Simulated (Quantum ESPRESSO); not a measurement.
# Bands by layer and vacuum level of the (100) face of LiPb (slab Li4Pb3), part 5 of 9

Aim: the bands that angle-resolved photoemission would see on the (100) face of LiPb (slab Li4Pb3), and the vacuum level.

Quantum ESPRESSO 7.5; DFT, PBEsol, plane waves, ultrasoft GBRV pseudopotentials, scalar-relativistic (the session's first sound run).

So far, work function, upper face (eV): step 5 (planar potential and vacuum level) 2.84.

## Step 7: Bands by layer

The bands are solved at chosen points on the fixed potential, and their plane-wave coefficients give each state's share by layer.

bands.in reads:

```
&control
  calculation = 'bands'
  prefix = 'pes'
  outdir = './tmp'
  pseudo_dir = './pp'
  verbosity = 'high'
/
&system
  ibrav = 0
  nat = 7
  ntyp = 2
  ecutwfc = 40.0
  ecutrho = 200.0
  occupations = 'smearing'
  nbnd = 37
  smearing = 'fd'
  degauss = 0.00367
/
&electrons
  conv_thr = 4.2e-08
  mixing_beta = 0.3
  electron_maxstep = 120
  mixing_mode = 'local-TF'
  diago_full_acc = .true.
/
ATOMIC_SPECIES
Li 6.9400 li_pbesol_v1.4.uspp.F.UPF
Pb 207.2000 pb_pbesol_v1.uspp.F.UPF
CELL_PARAMETERS angstrom
 3.541842850 0.000000000 0.000000000
 0.000000000 3.541842850 0.000000000
 0.000000000 0.000000000 23.625529810
ATOMIC_POSITIONS crystal
Li 0.500000000 0.500000000 0.711493410
Pb 1.000000000 1.000000000 0.647593950
Li 0.500000000 0.500000000 0.574957960
Pb 1.000000000 1.000000000 0.500000000
Li 0.500000000 0.500000000 0.425042040
Pb 1.000000000 1.000000000 0.352406050
Li 0.500000000 0.500000000 0.288506590
K_POINTS crystal
48
 0.50000000 0.50000000 0.00000000 1
 0.47500000 0.47500000 0.00000000 1
 0.45000000 0.45000000 0.00000000 1
 0.42500000 0.42500000 0.00000000 1
 0.40000000 0.40000000 0.00000000 1
 0.37500000 0.37500000 0.00000000 1
 ! [... 40 more points ...]
 0.50000000 0.42857143 0.00000000 1
 0.50000000 0.46428571 0.00000000 1
```

Command:

```bash
> OMP_NUM_THREADS=1 mpirun -n 4 pw.x -nk 4 -in bands.in > bands.out
```

Output:

```text
[banner, memory and clock lines left out]
Program PWSCF v.7.5 starts

          URL

     Atomic positions and unit cell read from directory:
     ./tmp/pes.save/

     Message from routine setup:
     using ibrav=0 with symmetry is DISCOURAGED, use correct ibrav instead

     G-vector sticks info

     bravais-lattice index     =            0
     lattice parameter (alat)  =       6.6931  a.u.
     unit-cell volume          =    2000.0310 (a.u.)^3
     number of atoms/cell      =            7
     number of atomic types    =            2
     number of electrons       =        54.00
     number of Kohn-Sham states=           37
     kinetic-energy cutoff     =      40.0000  Ry
     charge density cutoff     =     200.0000  Ry
     Exchange-correlation= SLA  PW   PSX  PSC
                           (   1   4  10   8   0   0   0)

     celldm(1)=   6.693113  celldm(2)=   0.000000  celldm(3)=   0.000000
     celldm(4)=   0.000000  celldm(5)=   0.000000  celldm(6)=   0.000000

     crystal axes: (cart. coord. in units of alat)
               a(1) = (   1.000000   0.000000   0.000000 )
               a(2) = (   0.000000   1.000000   0.000000 )
               a(3) = (   0.000000   0.000000   6.670406 )

     reciprocal axes: (cart. coord. in units 2 pi/alat)
               b(1) = (  1.000000  0.000000  0.000000 )
               b(2) = (  0.000000  1.000000  0.000000 )
               b(3) = (  0.000000  0.000000  0.149916 )

     PseudoPot. # 1 for Li read from file:
     ./pp/li_pbesol_v1.4.uspp.F.UPF
     Pseudo is Ultrasoft, Zval =  3.0
     Generated by new atomic code, or converted to UPF format
     Using radial grid of  751 points,  5 beta functions with:
                l(1) =   0
                l(2) =   0
                l(3) =   0
                l(4) =   1
                l(5) =   1
     Q(r) pseudized with 10 coefficients,  rinner =    1.150   1.150   1.150

     PseudoPot. # 2 for Pb read from file:
     ./pp/pb_pbesol_v1.uspp.F.UPF
     Pseudo is Ultrasoft + core correction, Zval = 14.0
     Generated by new atomic code, or converted to UPF format
     Using radial grid of  899 points,  6 beta functions with:
                l(1) =   0
                l(2) =   0
                l(3) =   1
                l(4) =   1
                l(5) =   2
                l(6) =   2
     Q(r) pseudized with  6 coefficients,  rinner =    1.000   1.000   1.000
                                                       1.000   1.000

     atomic species   valence    mass     pseudopotential
     Li                3.00     6.94000     Li( 1.00)
     Pb               14.00   207.20000     Pb( 1.00)

     16 Sym. Ops., with inversion, found

                                    s                        frac. trans.

      isym =  1     identity

 cryst.   s( 1) = (     1          0          0      )
                  (     0          1          0      )
                  (     0          0          1      )

 cart.    s( 1) = (  1.0000000  0.0000000  0.0000000 )
                  (  0.0000000  1.0000000  0.0000000 )
                  (  0.0000000  0.0000000  1.0000000 )

      isym =  2     180 deg rotation - cart. axis [0,0,1]

 cryst.   s( 2) = (    -1          0          0      )
                  (     0         -1          0      )
                  (     0          0          1      )

 cart.    s( 2) = ( -1.0000000  0.0000000  0.0000000 )
                  (  0.0000000 -1.0000000  0.0000000 )
                  (  0.0000000  0.0000000  1.0000000 )

      isym =  3     180 deg rotation - cart. axis [0,1,0]

 cryst.   s( 3) = (    -1          0          0      )
                  (     0          1          0      )
                  (     0          0         -1      )

 cart.    s( 3) = ( -1.0000000  0.0000000  0.0000000 )
                  (  0.0000000  1.0000000  0.0000000 )
                  (  0.0000000  0.0000000 -1.0000000 )

      isym =  4     180 deg rotation - cart. axis [1,0,0]

 cryst.   s( 4) = (     1          0          0      )
                  (     0         -1          0      )
                  (     0          0         -1      )

 cart.    s( 4) = (  1.0000000  0.0000000  0.0000000 )
                  (  0.0000000 -1.0000000  0.0000000 )
                  (  0.0000000  0.0000000 -1.0000000 )

      isym =  5     180 deg rotation - cart. axis [1,1,0]

 cryst.   s( 5) = (     0          1          0      )
[...]
cart.    s( 5) = (  0.0000000  1.0000000  0.0000000 )
[...]
isym =  6     180 deg rotation - cart. axis [1,-1,0]

 cryst.   s( 6) = (     0         -1          0      )
[...]
cart.    s( 6) = (  0.0000000 -1.0000000  0.0000000 )
[...]
isym =  7      90 deg rotation - cart. axis [0,0,-1]

 cryst.   s( 7) = (     0         -1          0      )
[...]
cart.    s( 7) = (  0.0000000  1.0000000  0.0000000 )
[...]
isym =  8      90 deg rotation - cart. axis [0,0,1]

 cryst.   s( 8) = (     0          1          0      )
[...]
cart.    s( 8) = (  0.0000000 -1.0000000  0.0000000 )
[...]
isym =  9     inversion

 cryst.   s( 9) = (    -1          0          0      )
[...]
cart.    s( 9) = ( -1.0000000  0.0000000  0.0000000 )
[...]
isym = 10     inv. 180 deg rotation - cart. axis [0,0,1]

 cryst.   s(10) = (     1          0          0      )
[...]
cart.    s(10) = (  1.0000000  0.0000000  0.0000000 )
[...]
isym = 11     inv. 180 deg rotation - cart. axis [0,1,0]

 cryst.   s(11) = (     1          0          0      )
[...]
cart.    s(11) = (  1.0000000  0.0000000  0.0000000 )
[...]
isym = 12     inv. 180 deg rotation - cart. axis [1,0,0]

 cryst.   s(12) = (    -1          0          0      )
[...]
cart.    s(12) = ( -1.0000000  0.0000000  0.0000000 )
[...]
isym = 13     inv. 180 deg rotation - cart. axis [1,1,0]

 cryst.   s(13) = (     0         -1          0      )
[...]
cart.    s(13) = (  0.0000000 -1.0000000  0.0000000 )
[...]
isym = 14     inv. 180 deg rotation - cart. axis [1,-1,0]

 cryst.   s(14) = (     0          1          0      )
[...]
cart.    s(14) = (  0.0000000  1.0000000  0.0000000 )
[...]
isym = 15     inv.  90 deg rotation - cart. axis [0,0,-1]

 cryst.   s(15) = (     0          1          0      )
                  (    -1          0          0      )
                  (     0          0         -1      )

[...]
cryst. coord.
[...]
k(   41) = (   0.5000000   0.2142857   0.0000000), wk =   0.0416667
        k(   42) = (   0.5000000   0.2500000   0.0000000), wk =   0.0416667
        k(   43) = (   0.5000000   0.2857143   0.0000000), wk =   0.0416667
        k(   44) = (   0.5000000   0.3214286   0.0000000), wk =   0.0416667
        k(   45) = (   0.5000000   0.3571429   0.0000000), wk =   0.0416667
        k(   46) = (   0.5000000   0.3928571   0.0000000), wk =   0.0416667
        k(   47) = (   0.5000000   0.4285714   0.0000000), wk =   0.0416667
        k(   48) = (   0.5000000   0.4642857   0.0000000), wk =   0.0416667

     Dense  grid:    95453 G-vectors     FFT dimensions: (  32,  32, 216)

     Smooth grid:    68419 G-vectors     FFT dimensions: (  27,  27, 180)

     Dynamical RAM for                 wfc:       4.82 MB

     Dynamical RAM for     wfc (w. buffer):       4.82 MB

     Dynamical RAM for           str. fact:       2.91 MB

     Dynamical RAM for           local pot:       0.00 MB

     Dynamical RAM for          nlocal pot:      11.73 MB

     Dynamical RAM for                qrad:       2.27 MB

     Dynamical RAM for          rho,v,vnew:       9.43 MB

     Dynamical RAM for           G-vectors:       5.98 MB

     Dynamical RAM for          h,s,v(r/c):       0.25 MB

     Dynamical RAM for          <psi|beta>:       0.05 MB

     Dynamical RAM for                 psi:       9.65 MB

     Dynamical RAM for                hpsi:       9.65 MB

     Dynamical RAM for                spsi:       9.65 MB

     Dynamical RAM for      wfcinit/wfcrot:       9.68 MB

     Dynamical RAM for           addusdens:      70.28 MB

     Check: negative core charge=   -0.000007

     The potential is recalculated from file :
     ./tmp/pes.save/charge-density

     negative rho (up, down):  4.908E-02 0.000E+00
     Starting wfcs are   47 randomized atomic wfcs

     Band Structure Calculation
     Davidson diagonalization with overlap

     Computing kpt #:     1  of    12 on this pool

     Computing kpt #:     2  of    12 on this pool

     Computing kpt #:     3  of    12 on this pool
     c_bands:  2 eigenvalues not converged

     Computing kpt #:     4  of    12 on this pool

     Computing kpt #:     5  of    12 on this pool
     c_bands:  2 eigenvalues not converged

     Computing kpt #:     6  of    12 on this pool
     c_bands:  2 eigenvalues not converged

     Computing kpt #:     7  of    12 on this pool

     Computing kpt #:     8  of    12 on this pool
     c_bands:  1 eigenvalues not converged

     Computing kpt #:     9  of    12 on this pool
     c_bands:  2 eigenvalues not converged

     Computing kpt #:    10  of    12 on this pool
     c_bands:  1 eigenvalues not converged

     Computing kpt #:    11  of    12 on this pool

     Computing kpt #:    12  of    12 on this pool
     c_bands:  3 eigenvalues not converged

     ethr =  7.78E-11,  avg # of iterations =117.2

     End of band structure calculation

          k = 0.5000 0.5000 0.0000 (  8580 PWs)   bands (ev):

   -44.1051 -44.1051 -43.4784 -43.4778 -14.2950 -14.2631 -14.2631 -14.2397
   -14.2394 -14.1899 -14.1486 -14.1486 -14.1337 -14.1337 -14.0116 -13.9989
   -13.9530 -13.9242 -13.9242  -4.7083  -4.1760  -3.5467  -0.1662  -0.1662
     0.3615   0.3615   1.2903   1.2903   2.5089   4.3178   4.7315   4.7885
     4.9261   5.1723   5.1723   6.2138   6.2138

          k = 0.4750 0.4750 0.0000 (  8606 PWs)   bands (ev):

   -44.1051 -44.1051 -43.4784 -43.4778 -14.2938 -14.2626 -14.2626 -14.2384
   -14.2382 -14.1906 -14.1481 -14.1481 -14.1332 -14.1332 -14.0123 -14.0013
   -13.9539 -13.9267 -13.9267  -4.7456  -4.2136  -3.5819  -0.1477  -0.1323
     0.3801   0.3911   1.3034   1.3092   2.4463   4.2346   4.7722   4.8296
     4.9777   5.1851   5.2315   6.2278   6.2846

          k = 0.4500 0.4500 0.0000 (  8582 PWs)   bands (ev):

   -44.1052 -44.1052 -43.4785 -43.4779 -14.2902 -14.2611 -14.2610 -14.2347
   -14.2345 -14.1926 -14.1467 -14.1467 -14.1319 -14.1319 -14.0146 -14.0085
   -13.9563 -13.9340 -13.9339  -4.8530  -4.3221  -3.6837  -0.0924  -0.0351
     0.4356   0.4762   1.3429   1.3658   2.2771   4.0118   4.8935   4.9440
     5.1463   5.2237   5.3785   6.2700   6.4325

          k = 0.4250 0.4250 0.0000 (  8560 PWs)   bands (ev):

   -44.1052 -44.1052 -43.4786 -43.4780 -14.2843 -14.2586 -14.2584 -14.2287
   -14.2285 -14.1959 -14.1443 -14.1442 -14.1298 -14.1296 -14.0202 -14.0183
   -13.9604 -13.9459 -13.9458  -5.0184  -4.4894  -3.8427  -0.0007   0.1145
     0.5279   0.6076   1.4096   1.4597   2.0390   3.7117   5.0806   5.0914
     5.2879   5.4287   5.5384   6.3059   6.3403

          k = 0.4000 0.4000 0.0000 (  8550 PWs)   bands (ev):

[...]
5.3779   5.7320   5.7932   6.3672   6.4387

          k = 0.3750 0.3750 0.0000 (  8538 PWs)   bands (ev):

[...]
5.6320   6.0641   6.1310   6.5560   6.5651

          k = 0.3500 0.3500 0.0000 (  8538 PWs)   bands (ev):

[...]
5.7217   6.3624   6.4371   6.7195   6.7196

          k = 0.3250 0.3250 0.0000 (  8536 PWs)   bands (ev):

[...]
5.8036   6.4479   6.7512   6.9018   7.1028

          k = 0.3000 0.3000 0.0000 (  8540 PWs)   bands (ev):

[...]
5.9976   6.2346   7.0358   7.1118   7.4066

          k = 0.2750 0.2750 0.0000 (  8528 PWs)   bands (ev):

[...]
5.9808   6.2180   6.8083   7.3492   7.6746

          k = 0.2500 0.2500 0.0000 (  8510 PWs)   bands (ev):

[...]
5.7243   6.4647   6.5241   7.5498   7.6137

          k = 0.2250 0.2250 0.0000 (  8539 PWs)   bands (ev):

[...]
5.4789   6.2563   6.7378   7.3383   7.9046

          k = 0.2000 0.2000 0.0000 (  8549 PWs)   bands (ev):

[...]
5.2517   6.0129   7.0373   7.1196   8.0658

          k = 0.1750 0.1750 0.0000 (  8551 PWs)   bands (ev):

[...]
5.0467   5.7965   6.9151   7.3631   7.8941

          k = 0.1500 0.1500 0.0000 (  8547 PWs)   bands (ev):

[...]
4.8669   5.6081   6.7324   7.7147   7.7329

          k = 0.1250 0.1250 0.0000 (  8557 PWs)   bands (ev):

[...]
4.9874   5.4482   6.5750   7.5916   8.0914

[...]
k = 0.5000 0.2143 0.0000 (  8530 PWs)   bands (ev):

[...]
5.0617   5.9941   6.8601   6.9358   7.3752

          k = 0.5000 0.2500 0.0000 (  8530 PWs)   bands (ev):

[...]
5.1573   5.9778   6.4544   7.0838   7.0853

          k = 0.5000 0.2857 0.0000 (  8542 PWs)   bands (ev):

[...]
5.2477   5.8634   6.0616   6.9041   6.9315

          k = 0.5000 0.3214 0.0000 (  8554 PWs)   bands (ev):

[...]
5.4442   5.6475   5.7073   6.5647   6.9366

          k = 0.5000 0.3571 0.0000 (  8578 PWs)   bands (ev):

[...]
5.3944   5.4299   5.6341   6.3071   6.5490

          k = 0.5000 0.3929 0.0000 (  8582 PWs)   bands (ev):

[...]
5.1724   5.2659   5.6669   6.1877   6.3533

          k = 0.5000 0.4286 0.0000 (  8578 PWs)   bands (ev):

   -44.1052 -44.1052 -43.4785 -43.4779 -14.2901 -14.2635 -14.2585 -14.2346
   -14.2344 -14.1928 -14.1490 -14.1442 -14.1341 -14.1296 -14.0149 -14.0087
   -13.9571 -13.9338 -13.9331  -4.8518  -4.3207  -3.6820  -0.2494   0.1247
     0.2619   0.6527   1.1418   1.5693   2.2769   4.0338   4.8931   4.9504
     5.1035   5.1453   5.4604   6.1769   6.4751

          k = 0.5000 0.4643 0.0000 (  8608 PWs)   bands (ev):

   -44.1051 -44.1051 -43.4784 -43.4778 -14.2937 -14.2632 -14.2619 -14.2384
   -14.2382 -14.1906 -14.1487 -14.1475 -14.1338 -14.1327 -14.0124 -14.0014
   -13.9539 -13.9267 -13.9266  -4.7461  -4.2141  -3.5823  -0.1876  -0.0914
     0.3357   0.4364   1.2512   1.3621   2.4454   4.2359   4.7727   4.8306
     4.9744   5.1650   5.2531   6.2010   6.3161

     XML data file, pseudopotentials, collected wavefunctions

                                        0.00s GPU  (    1459 calls)
```

The job ended after 2.1 min (4 MPI ranks of Intel Xeon Platinum 8488C (Sapphire Rapids), shared host; 8.5 min of CPU time).

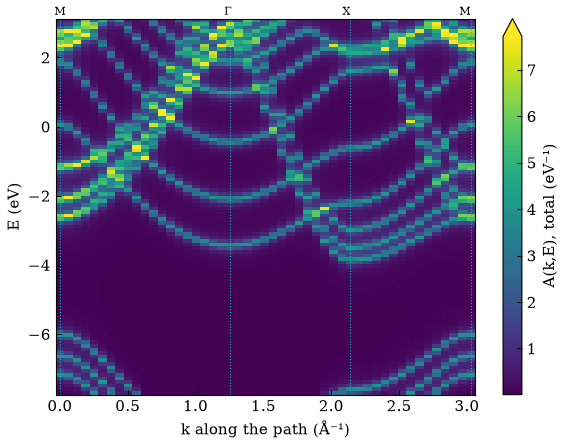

A(k,E), total over k along the path and E. Zero: Fermi level.

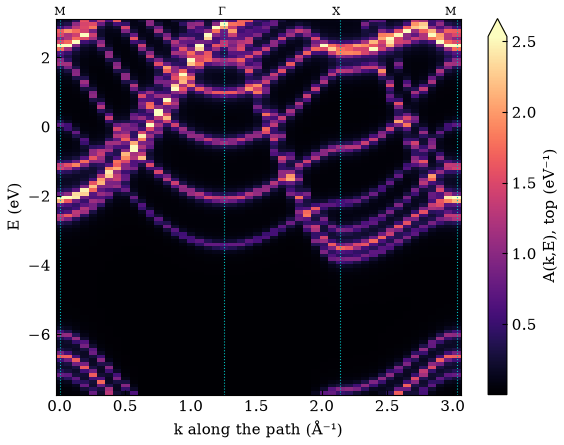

A(k,E), top over k along the path and E. Zero: Fermi level.

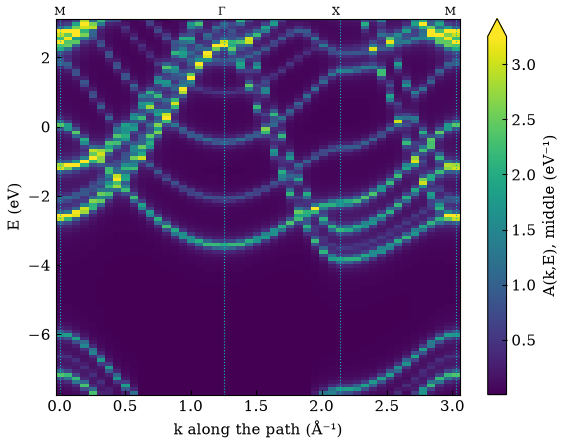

A(k,E), middle over k along the path and E. Zero: Fermi level.

Peaks of A(k,E) at the labelled points: for each region the eleven nearest the zero at most, each over 6 % of that point's highest, and the highest may be left out; weight and spread sum the levels within three half widths or 0.3 eV, so near peaks share levels. Peaks of the spectral function, the first 40 of 81 rows:

```
point  weight on  E (eV)  A (1/eV)  weight near the peak  rms spread of levels (eV)
    M      total   -7.16     4.077                     1                          0
    M      total   -6.64     4.112                     1                          0
    M      total      -6     4.064                     1                          0
    M      total   -2.62     8.165                     2                          0
    M      total    -2.1     8.193                     2                          0
    M      total   -1.16     8.015                     2                          0
    M      total    0.06     4.023                     1                          0
    M      total    1.86     4.404                     1                          0
    M      total    2.32     8.261                     3                      0.082
    M      total    2.46     6.489                     5                      0.186
    M      total    2.72     8.673                     3                      0.116
    M        top   -7.16     0.787                 0.187                          0
    M        top   -6.64     1.753                 0.435                          0
    M        top      -6     1.083                 0.264                          0
    M        top   -2.62     1.753                  0.42                          0
    M        top    -2.1     3.333                 0.826                          0
    M        top   -1.16     1.921                 0.477                          0
    M        top    0.06      0.73                 0.179                          0
    M        top    1.86      1.45                 0.334                          0
    M        top    2.32     2.718                 0.845                      0.067
    M        top    2.72     2.123                 0.641                      0.105
    M     middle   -7.16     2.406                 0.603                          0
    M     middle   -6.64     0.441                  0.09                          0
    M     middle      -6      1.83                 0.455                          0
    M     middle   -2.62     4.404                 1.098                          0
    M     middle    -2.1     1.194                 0.266                          0
    M     middle   -1.16     4.107                  1.03                          0
    M     middle    0.06     2.443                 0.612                          0
    M     middle    1.86     1.222                 0.266                          0
    M     middle     2.3     2.556                 1.201                      0.092
    M     middle    2.46      3.41                  2.17                      0.176
    M     middle    2.72     4.181                 1.644                      0.121
    Γ      total   -3.44     4.002                     1                          0
    Γ      total    -2.1     3.984                     1                          0
    Γ      total   -0.44     4.018                     1                          0
    Γ      total    0.98     4.035                     1                          0
    Γ      total    1.88     4.312                     1                          0
    Γ      total    2.38     8.565                     3                      0.112
    Γ      total    2.62     5.415                     3                      0.112
    Γ      total    2.92     8.438                     3                      0.143
```

States with weight above 0.08 nearest the zero at M of the zone, within the window kept, -8.0 to 3.1 eV (levels that the program groups as degenerate share a row):

```csv
E (eV),"weight, total","weight, top","weight, middle"
-6.00,1.00,0.26,0.46
-2.62,2.00,0.42,1.10
-2.10,2.00,0.83,0.27
-1.17,2.00,0.48,1.03
0.05,1.00,0.18,0.61
1.86,1.00,0.33,0.27
2.27,1.00,0.27,0.42
2.33,1.00,0.42,0.10
2.47,1.00,0.15,0.68
2.71,2.00,0.49,0.97
```

States with weight above 0.08 nearest the zero at Γ of the zone, within the window kept, -8.0 to 3.1 eV (levels that the program groups as degenerate share a row):

| E (eV) | weight, total | weight, top | weight, middle |
| --- | --- | --- | --- |
| -3.44 | 1.00 | 0.20 | 0.57 |
| -2.09 | 1.00 | 0.37 | 0.21 |
| -0.44 | 1.00 | 0.34 | 0.30 |
| 0.97 | 1.00 | 0.41 | 0.12 |
| 1.88 | 1.00 | 0.34 | 0.21 |
| 2.39 | 2.00 | 0.42 | 1.10 |
| 2.63 | 1.00 | 0.10 | 0.03 |
| 2.93 | 2.00 | 0.82 | 0.28 |

States with weight above 0.08 nearest the zero at X of the zone, within the window kept, -8.0 to 3.1 eV (levels that the program groups as degenerate share a row):

| E (eV) | weight, total | weight, top | weight, middle |
| --- | --- | --- | --- |
| -7.62 | 1.00 | 0.26 | 0.47 |
| -3.86 | 1.00 | 0.22 | 0.53 |
| -3.50 | 1.00 | 0.43 | 0.10 |
| -2.98 | 1.00 | 0.22 | 0.54 |
| -2.21 | 1.00 | 0.20 | 0.58 |
| -0.63 | 1.00 | 0.34 | 0.25 |
| 1.62 | 1.00 | 0.31 | 0.36 |
| 2.11 | 1.00 | 0.39 | 0.19 |
| 2.29 | 1.00 | 0.47 | 0.05 |

[end of part 5 of 9]

[Logs are printed without paths, hosts, clocks, repeated set-up lines and the standing remarks that a program may print on its own settings, such as how far it seeks lower states.]

[Hosts, paths, dates, database ids (printed as entryN), source tags and the programs' standing remarks are cut or masked in the printed files.]

[Maps of the electrostatic potential energy from the unnamed code leave out the sawtooth potential of an applied field or a dipole correction, so their vacuum need not be flat; work functions include it.]
